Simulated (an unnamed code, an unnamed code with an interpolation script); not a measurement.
## ThS2 (Pnma): what limits a Wannier interpolation of GW

Aim: vary the Wannier model and the GW settings for ThS2 (Pnma) and see what the interpolated bands lose.

Main program and level: unnamed code; maximally localised Wannier functions, LDA, plane waves, PAW; PAW set soft_1.

## Step 1: The structure

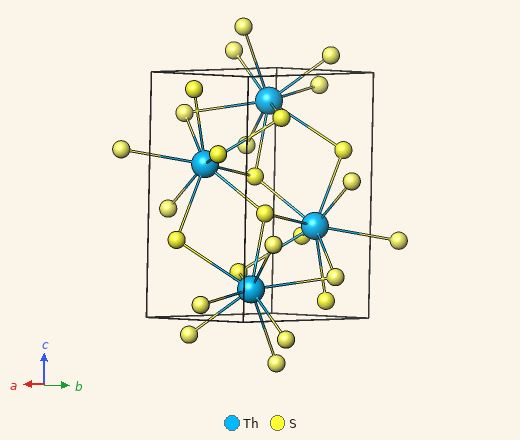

The starting structure, seen from a free direction (thorium blue, sulfur yellow). Some periodic images of atoms are drawn too.

Coordinates:

```cif
data_structure
_symmetry_space_group_name_H-M 'Pnma'
_symmetry_Int_Tables_number 62
_cell_length_a 7.2630
_cell_length_b 4.2670
_cell_length_c 8.6170
_cell_angle_alpha 90.000
_cell_angle_beta 90.000
_cell_angle_gamma 90.000
_cell_volume 267.05
loop_
_atom_site_label
_atom_site_type_symbol
_atom_site_symmetry_multiplicity
_atom_site_Wyckoff_symbol
_atom_site_fract_x
_atom_site_fract_y
_atom_site_fract_z
_atom_site_occupancy
Th1 Th 4 c 0.75000 0.75000 0.12500 1
S1 S 4 c 0.15000 0.75000 0.06800 1
S2 S 4 c 0.53500 0.75000 0.82000 1
```

The cell and positions come from the Crystallography Open Database and are kept as given unless a step says otherwise. Spin-orbit coupling is left out unless a step names it.

## Step 2: Wannier model on 4×8×4

Localised functions give a small Hamiltonian that interpolates between mesh points at no cost.

Contents of input.yaml:

```yaml
crystal:
  lattice:
    - [7.263, 0.0, 0.0]
    - [0.0, 4.267, 0.0]
    - [0.0, 0.0, 8.617]
  atoms:
    - { symbol: Th, position: [0.75, 0.75, 0.125] }
    - { symbol: Th, position: [0.25, 0.25, 0.875] }
    - { symbol: Th, position: [0.75, 0.25, 0.625] }
    - { symbol: Th, position: [0.25, 0.75, 0.375] }
    - { symbol: S, position: [0.15, 0.75, 0.068] }
    - { symbol: S, position: [0.85, 0.25, 0.932] }
    - { symbol: S, position: [0.35, 0.25, 0.568] }
    - { symbol: S, position: [0.65, 0.75, 0.432] }
    - { symbol: S, position: [0.535, 0.75, 0.82] }
    - { symbol: S, position: [0.465, 0.25, 0.18] }
    - { symbol: S, position: [0.965, 0.25, 0.32] }
    - { symbol: S, position: [0.035, 0.75, 0.68] }
kpoints:
  mp_grid: { grid: [2, 4, 2] }
hamiltonian:
  xc: lda
  pseudopotentials: { kind: paw, paw: { folder: soft_1 }, xc_functional: pbe }
scf:
  occupations: { method: fixed }
  n_extra_bands: 142
output:
  wannier:
    kmesh: [4, 8, 4]
    projections: [{ species: S, l: p, shell: 3 }, { species: Th, l: f, shell: 5 }]
    minimise: true
    write_hr: true
    seedname: w
    conv_tol: 1.0e-06
    max_iter: 20000
    stability_check: false
    disentanglement:
      window: [5.58, 16.65]
      frozen_window: [5.58, 13.65]
      conv_tol: 1.0e-08
```

On the command line:

```sh
dft run input.yaml --threads 8 --pin off --max-ram 18432MiB --backend cpu --events-out ev --progress --plain --runs-dir out
```

Numbers of over 12 decimals in the logs are rounded to 6 here.

Log:

```text
Th: projections on atomic orbitals take those of the free atom [Xe 4f14 5d10] 5f0 6s2 6p6 6d2 7s2, of charge +0.00 (hamiltonian.pseudopotentials.projection_atoms); the dataset's partial waves leave at most 9.7e-5 of an orbital's norm unspanned inside its sphere
scf.n_extra_bands = 142 over 48 filled bands (N_el = 96.0): the run solves 190 bands
Engine: dft, x86_64-unknown-linux-gnu
Pseudopotentials: kind: paw
Pseudopotential: Th, paw, valence charge 12, recommended cutoff 420 eV (normal), soft_1/Th.paw
Pseudopotential: S, paw, valence charge 6, recommended cutoff 420 eV (normal), soft_1/S.paw
Functional definition: SPW92
  exchange = slater_x
  correlation = pw_c
Crystal: 12 atoms, lattice volume = 267.051 Å³
Basis set: ecut = 420 eV, 5207 PW (Γ)
Bands: 190, of which v1, the nominal top of the filled ones, is band 48 counted from 1 (47 counted from 0)
Symmetry: 8 space group operations
Space group: Pnma (ITA 62), of the structure as read, at distance tolerance 6.4e-5 Å
k-points: 12 of 16
Non-local potential: Th, projectors of the file, l = 0: 3, l = 1: 2, l = 2: 2, l = 3: 3
Non-local potential: S, projectors of the file, l = 0: 2, l = 1: 2, l = 2: 1
PAW form: soft (Blöchl's): semilocal exchange-correlation on the pseudo side does not see the compensation charge
PAW frozen core: Th, regenerated for the run's functional, and the local potential with it (the file was generated under x = pbe(κ = 0.804, μ = 0.219515), c = pbe(β = 0.066725))
PAW frozen core: S, regenerated for the run's functional, and the local potential with it (the file was generated under x = pbe(κ = 0.804, μ = 0.219515), c = pbe(β = 0.066725))
PAW one-centre angular grid: Th, 590 points (default); XC on 64 Gauss nodes
PAW one-centre angular grid: S, 110 points (default); XC on 64 Gauss nodes
Initial density: superposition of atomic densities (chi_scale 0.1, normalization cell, long waves kept (reshape's long-wave potential 0.00 eV rms))
Initial wavefunctions: pseudopotential atomic-orbital guess
Functional: x = slater, c = lda
SCF iter   1: F=—  HF=-58488.777645 eV  |F-HF|=—  |Δ(HF+E_count)|=         —  Δρ=2.88e-2  dr2=2.33e0  ethr=3.10e-3  ⟨swp⟩=4.4  Hψ=7771  notcnv=0  defer=1550
preconditioner: auto → Resta (q_TF=auto, 2.301 Å⁻¹)  ε∞=2.0  [insulator: Δε(μ)=0.453 eV  Ē_g=21.033 eV  n_scr=60 (ndim 8)  ℏωp=21.3 eV  f_vac=0.000  ε∞_Penn≈2.0]
SCF iter   2: F=—  HF=-58488.240318 eV  |F-HF|=—  |Δ(HF+E_count)|=   5.37e-1  Δρ=1.40e-2  dr2=4.62e-1  ethr=2.42e-3  ⟨swp⟩=2.0  Hψ=2674  notcnv=0  defer=1657
SCF iter   3: F=—  HF=-58488.158757 eV  |F-HF|=—  |Δ(HF+E_count)|=   8.16e-2  Δρ=5.94e-3  dr2=1.03e-1  ethr=4.81e-4  ⟨swp⟩=2.0  Hψ=978  notcnv=0  defer=1674
[...]
E_nonlocal   = 893.314556
  E_hartree    = 545.446321
  E_xc         = -3082.501996
  E_vxc        = -1389.600984  (∫ρ·V_xc dr)
  E_paw        = -50570.751136  (= ΣΔE_a)
  E_vpaw       = -281.637272  (= ΣTr[D̂ρ^β])
  E_aug_tail   = 0.000002  (compensation charges beyond the density's cutoff)
  E_ewald      = -5967.438001
  E_core_change = 2.188715  (= ΣΔE_core)
  E_smearing   = -0.000000  (= −TS)
  E_closure    = -0.000000  (closes the sum)
  Σ components = -58488.140133   (vs F -58488.140133, Δ=0.00e0)
--- Band table (eV; the first three rows and the last of 12) ---
  k-point 0: bands = [... 44 lower, 9.7794, 10.6978, 10.8553, 10.9295, 11.4456, 12.3590, 12.6593, 12.6828, ... 138 higher]
  k-point 1: bands = [... 44 lower, 10.0801, 10.0801, 10.5141, 10.5141, 11.9888, 11.9888, 12.5350, 12.5350, ... 138 higher]
  k-point 2: bands = [... 44 lower, 9.6915, 9.8320, 9.9487, 10.1828, 12.1249, 12.7901, 12.8815, 12.9830, ... 138 higher]
  k-point 11: bands = [... 44 lower, 10.0102, 10.0102, 10.0102, 10.0102, 12.9674, 12.9674, 12.9674, 12.9674, ... 138 higher]
Wannier search: line search 1 of at most 20000: gauge-dependent spread (as the search counts it) 36.8100823 Å², largest recent change 7.5e0 Å² against conv_tol 1.0e-6 Å², 0 stops escaped
Wannier search: line search 100 of at most 20000: gauge-dependent spread (as the search counts it) 22.4357046 Å², largest recent change 8.7e-3 Å² against conv_tol 1.0e-6 Å², 0 stops escaped
Wannier search: line search 200 of at most 20000: gauge-dependent spread (as the search counts it) 21.8908992 Å², largest recent change 3.1e-3 Å² against conv_tol 1.0e-6 Å², 0 stops escaped
Wannier search: line search 300 of at most 20000: gauge-dependent spread (as the search counts it) 21.6688133 Å², largest recent change 1.9e-3 Å² against conv_tol 1.0e-6 Å², 0 stops escaped
Wannier search: line search 400 of at most 20000: gauge-dependent spread (as the search counts it) 21.5472072 Å², largest recent change 1.1e-3 Å² against conv_tol 1.0e-6 Å², 0 stops escaped
Wannier search: line search 500 of at most 20000: gauge-dependent spread (as the search counts it) 21.4859969 Å², largest recent change 3.9e-4 Å² against conv_tol 1.0e-6 Å², 0 stops escaped
Wannier search: line search 600 of at most 20000: gauge-dependent spread (as the search counts it) 21.4583271 Å², largest recent change 2.2e-4 Å² against conv_tol 1.0e-6 Å², 0 stops escaped
Wannier search: line search 700 of at most 20000: gauge-dependent spread (as the search counts it) 21.4456036 Å², largest recent change 1.1e-4 Å² against conv_tol 1.0e-6 Å², 0 stops escaped
[...]
Wannier search: line search 2200 of at most 20000: gauge-dependent spread (as the search counts it) 21.4197043 Å², largest recent change 2.4e-6 Å² against conv_tol 1.0e-6 Å², 0 stops escaped
Wannier search: line search 2300 of at most 20000: gauge-dependent spread (as the search counts it) 21.4195233 Å², largest recent change 1.5e-6 Å² against conv_tol 1.0e-6 Å², 0 stops escaped
Wannier search: line search 2400 of at most 20000: gauge-dependent spread (as the search counts it) 21.4193744 Å², largest recent change 1.6e-6 Å² against conv_tol 1.0e-6 Å², 0 stops escaped
Wannier search: line search 2500 of at most 20000: gauge-dependent spread (as the search counts it) 21.4192528 Å², largest recent change 1.3e-6 Å² against conv_tol 1.0e-6 Å², 0 stops escaped
[key lines of the parts left out:]
SCF converged after 9 iterations
Free energy (F): -58488.140133 eV
Fermi energy:    10.929527 eV
```

Run time: 60 s. Hardware: 8 threads of INTEL XEON PLATINUM 8581C at 2.30GHz (Emerald Rapids), shared host; peak memory 3 GiB; 6.4 min of CPU time.

In the SCF lines HF is the Harris–Foulkes energy and dr2 the Hartree energy of the density residual, in eV; the loop may stop once dr2 is under the threshold and the program's other checks hold. Hψ counts applications of the Hamiltonian.

This step gave:

* gauge-invariant spread: 123.8 Å²
* diagonal spread: 0.3610 Å²
* off-diagonal spread: 21.06 Å²
* total spread: 145.3 Å²
* least projectability: 0.02034
* localisation steps: 2516
* disentanglement steps: 270
* r.m.s. interpolation error: 5.52e-4 eV
* r.m.s. error near the gap: 6.98e-4 eV

Near the gap the model misses directly solved bands by 0.7 meV r.m.s. and by 9 meV at most in the window tested. This tests the starting bands, not the corrections carried with them.

## Step 3: Wannier model on 2×4×2

input.yaml: that of step 2 with these lines changed.

```diff
@@ -28,3 +28,3 @@
   wannier:
-    kmesh: [4, 8, 4]
+    kmesh: [2, 4, 2]
     projections: [{ species: S, l: p, shell: 3 }, { species: Th, l: f, shell: 5 }]
```

Log:

```text
[...]
Crystal: 12 atoms, lattice volume = 267.051 Å³
Basis set: ecut = 420 eV, 5207 PW (Γ)
Bands: 190, of which v1, the nominal top of the filled ones, is band 48 counted from 1 (47 counted from 0)
Symmetry: 8 space group operations
[...]
k-points: 12 of 16
[...]
SCF iter   1: F=—  HF=-58488.777645 eV  |F-HF|=—  |Δ(HF+E_count)|=         —  Δρ=2.88e-2  dr2=2.33e0  ethr=3.10e-3  ⟨swp⟩=4.4  Hψ=7771  notcnv=0  defer=1550
[...]
SCF iter   9: F=-58488.140133 eV  HF=-58488.140133 eV  |F-HF|=5.23e-9  |Δ(HF+E_count)|=   8.03e-9  Δρ=1.27e-6  dr2=6.55e-9  ethr=1.04e-10  ⟨swp⟩=12.2  Hψ=19102  notcnv=0
SCF 1 converged in 9 iterations: F = -58488.140133 eV  dr2 = 6.55e-9
[...]
NSCF: frozen V_eff on 13 k-points
[...]
SCF converged after 9 iterations
Free energy (F): -58488.140133 eV
[...]
Internal energy: -58488.140133 eV  (E = F + TS)
E sigma→0 (E₀):  -58488.140133 eV
Fermi energy:    10.929527 eV
[...]
--- Band table (eV; the first three rows and the last of 12) ---
  k-point 0: bands = [... 44 lower, 9.7794, 10.6978, 10.8553, 10.9295, 11.4456, 12.3590, 12.6593, 12.6828, ... 138 higher]
  k-point 1: bands = [... 44 lower, 10.0801, 10.0801, 10.5141, 10.5141, 11.9888, 11.9888, 12.5350, 12.5350, ... 138 higher]
  k-point 2: bands = [... 44 lower, 9.6915, 9.8320, 9.9487, 10.1828, 12.1249, 12.7901, 12.8815, 12.9830, ... 138 higher]
  k-point 11: bands = [... 44 lower, 10.0102, 10.0102, 10.0102, 10.0102, 12.9674, 12.9674, 12.9674, 12.9674, ... 138 higher]
[...]
```

It took 12 s on 8 threads; peak memory 2.4 GiB.

This step gave:

```
gauge-invariant spread     : 107.9 Å²
diagonal spread            : 0.3272 Å²
off-diagonal spread        : 18.77 Å²
total spread               : 127.0 Å²
least projectability       : 0.02994
localisation steps         : 332
disentanglement steps      : 77
r.m.s. interpolation error : 0.009550 eV
r.m.s. error near the gap  : 0.01109 eV
```

Near the gap the model misses directly solved bands by 11.1 meV r.m.s. and by 81 meV at most in the window tested. This tests the starting bands, not the corrections carried with them.

Frozen up to 2.72 eV; above it the model need not follow the bands. The electronic bands at the labelled points (eV, zero at the valence-band top; v1 is the highest filled band, c1 the lowest empty one):

```csv
point,v4,v3,v2,v1,c1,c2,c3,c4
Γ,-1.15,-0.23,-0.07,0.00,0.52,1.43,1.73,1.75
X,-1.25,-1.25,-0.54,-0.54,1.39,1.39,1.77,1.77
S,-0.91,-0.91,-0.91,-0.91,2.13,2.13,2.13,2.13
Y,-1.32,-1.32,-0.60,-0.60,1.87,1.87,2.11,2.11
Γ,-1.15,-0.23,-0.07,0.00,0.52,1.43,1.73,1.75
Z,-0.85,-0.85,-0.42,-0.42,1.06,1.06,1.61,1.61
U,-0.98,-0.98,-0.75,-0.75,1.64,1.64,1.76,1.76
R,-0.92,-0.92,-0.92,-0.92,2.04,2.04,2.04,2.04
T,-1.17,-1.17,-0.94,-0.94,2.01,2.01,2.06,2.06
Z,-0.85,-0.85,-0.42,-0.42,1.06,1.06,1.61,1.61
jump to X,-1.25,-1.25,-0.54,-0.54,1.39,1.39,1.77,1.77
U,-0.98,-0.98,-0.75,-0.75,1.64,1.64,1.76,1.76
jump to Y,-1.32,-1.32,-0.60,-0.60,1.87,1.87,2.11,2.11
T,-1.17,-1.17,-0.94,-0.94,2.01,2.01,2.06,2.06
jump to S,-0.91,-0.91,-0.91,-0.91,2.13,2.13,2.13,2.13
R,-0.92,-0.92,-0.92,-0.92,2.04,2.04,2.04,2.04
```

The same for Kohn-Sham, solved directly:

```csv
point,v4,v3,v2,v1,c1,c2,c3,c4
Γ,-1.15,-0.23,-0.07,0.00,0.52,1.43,1.73,1.75
X,-1.25,-1.25,-0.54,-0.54,1.39,1.39,1.77,1.77
S,-0.91,-0.91,-0.91,-0.91,2.13,2.13,2.13,2.13
Y,-1.32,-1.32,-0.60,-0.60,1.87,1.87,2.11,2.11
Γ,-1.15,-0.23,-0.07,0.00,0.52,1.43,1.73,1.75
Z,-0.85,-0.85,-0.42,-0.42,1.06,1.06,1.61,1.61
U,-0.98,-0.98,-0.75,-0.75,1.64,1.64,1.76,1.76
R,-0.92,-0.92,-0.92,-0.92,2.04,2.04,2.04,2.04
T,-1.17,-1.17,-0.94,-0.94,2.01,2.01,2.06,2.06
Z,-0.85,-0.85,-0.42,-0.42,1.06,1.06,1.61,1.61
X,-1.25,-1.25,-0.54,-0.54,1.39,1.39,1.77,1.77
U,-0.98,-0.98,-0.75,-0.75,1.64,1.64,1.76,1.76
Y,-1.32,-1.32,-0.60,-0.60,1.87,1.87,2.11,2.11
T,-1.17,-1.17,-0.94,-0.94,2.01,2.01,2.06,2.06
```

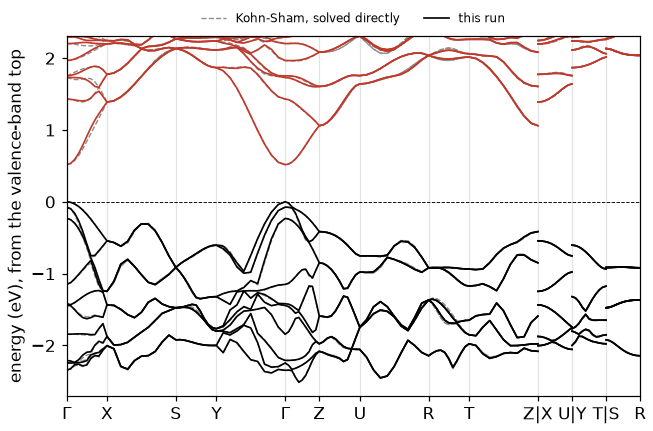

Electronic bands along the path; lines of filled and empty bands in two colours; dashed: Kohn-Sham, solved directly.

## Step 4: A faulty Wannier input

input.yaml: that of step 3 with these lines changed.

```diff
@@ -29,3 +29,3 @@
     kmesh: [2, 4, 2]
-    projections: [{ species: S, l: p, shell: 3 }, { species: Th, l: f, shell: 5 }]
+    projections: [{ species: Th, l: f, shell: 5 }]
     minimise: true
```

Log:

```text
Th: projections on atomic orbitals take those of the free atom [Xe 4f14 5d10] 5f0 6s2 6p6 6d2 7s2, of charge +0.00 (hamiltonian.pseudopotentials.projection_atoms); the dataset's partial waves leave at most 9.7e-5 of an orbital's norm unspanned inside its sphere
scf.n_extra_bands = 142 over 48 filled bands (N_el = 96.0): the run solves 190 bands
Engine: dft, x86_64-unknown-linux-gnu
Pseudopotentials: kind: paw
Pseudopotential: Th, paw, valence charge 12, recommended cutoff 420 eV (normal), soft_1/Th.paw
Pseudopotential: S, paw, valence charge 6, recommended cutoff 420 eV (normal), soft_1/S.paw
Functional definition: SPW92
  exchange = slater_x
  correlation = pw_c
Crystal: 12 atoms, lattice volume = 267.051 Å³
Basis set: ecut = 420 eV, 5207 PW (Γ)
Bands: 190, of which v1, the nominal top of the filled ones, is band 48 counted from 1 (47 counted from 0)
Symmetry: 8 space group operations
Space group: Pnma (ITA 62), of the structure as read, at distance tolerance 6.4e-5 Å
k-points: 12 of 16
Non-local potential: Th, projectors of the file, l = 0: 3, l = 1: 2, l = 2: 2, l = 3: 3
Non-local potential: S, projectors of the file, l = 0: 2, l = 1: 2, l = 2: 1
PAW form: soft (Blöchl's): semilocal exchange-correlation on the pseudo side does not see the compensation charge
PAW frozen core: Th, regenerated for the run's functional, and the local potential with it (the file was generated under x = pbe(κ = 0.804, μ = 0.219515), c = pbe(β = 0.066725))
PAW frozen core: S, regenerated for the run's functional, and the local potential with it (the file was generated under x = pbe(κ = 0.804, μ = 0.219515), c = pbe(β = 0.066725))
[...]
SCF converged after 9 iterations
Free energy (F): -58488.140133 eV
Harris-Foulkes:  -58488.140133 eV  (|F-HF|=5.23e-9)
Internal energy: -58488.140133 eV  (E = F + TS)
E sigma→0 (E₀):  -58488.140133 eV
Fermi energy:    10.929527 eV
--- Per-component energies (eV) ---
  E_band       = 4.571781
  E_kinetic    = 1741.796024
  E_local      = -2050.194619  (includes V_loc(G=0)·N_el)
  E_nonlocal   = 893.314556
  E_hartree    = 545.446321
  E_xc         = -3082.501996
  E_vxc        = -1389.600984  (∫ρ·V_xc dr)
  E_paw        = -50570.751136  (= ΣΔE_a)
  E_vpaw       = -281.637272  (= ΣTr[D̂ρ^β])
  E_aug_tail   = 0.000002  (compensation charges beyond the density's cutoff)
  E_ewald      = -5967.438001
  E_core_change = 2.188715  (= ΣΔE_core)
  E_smearing   = -0.000000  (= −TS)
  E_closure    = -0.000000  (closes the sum)
  Σ components = -58488.140133   (vs F -58488.140133, Δ=0.00e0)
--- Band table (eV; the first three rows and the last of 12) ---
  k-point 0: bands = [... 44 lower, 9.7794, 10.6978, 10.8553, 10.9295, 11.4456, 12.3590, 12.6593, 12.6828, ... 138 higher]
  k-point 1: bands = [... 44 lower, 10.0801, 10.0801, 10.5141, 10.5141, 11.9888, 11.9888, 12.5350, 12.5350, ... 138 higher]
  k-point 2: bands = [... 44 lower, 9.6915, 9.8320, 9.9487, 10.1828, 12.1249, 12.7901, 12.8815, 12.9830, ... 138 higher]
  k-point 11: bands = [... 44 lower, 10.0102, 10.0102, 10.0102, 10.0102, 12.9674, 12.9674, 12.9674, 12.9674, ... 138 higher]
WARN: one of the run's output files is refused, and neither it nor the files that depend on it are written in full: <dir> frozen window holds 41 > num_wann = 28 bands at ik = 0 (ik counts from 0, the k-points of the .win, .mmn and .eig files from 1)
Error: <dir> frozen window holds 41 > num_wann = 28 bands at ik = 0 (ik counts from 0, the k-points of the .win, .mmn and .eig files from 1)
```

The job ended after 11 s (8 threads; peak memory 2.4 GiB).

The run ended with an error after its SCF cycle had converged; no result of it is taken.

The program's message: “Error: <dir> frozen window holds 41 > num_wann = 28 bands at ik = 0 (ik counts from 0, the k-points of the .win, .mmn and .eig files from 1)”

The fault put into this input: trial orbitals that do not span the target bands.

[end of part 1 of 2]

[Paths, hosts, dates, memory and timing lines, banners, echoed tables and standing remarks are left out of the program output.]

[Logs are printed without paths, hosts, clocks, repeated set-up lines and the standing remarks that a program may print on its own settings, such as how far it seeks lower states.]

[Runs of the session that timed out or met a known fault of the program may be left out.]

[Hosts, paths, dates, database ids (printed as entryN), source tags and the programs' standing remarks are cut or masked in the printed files.]
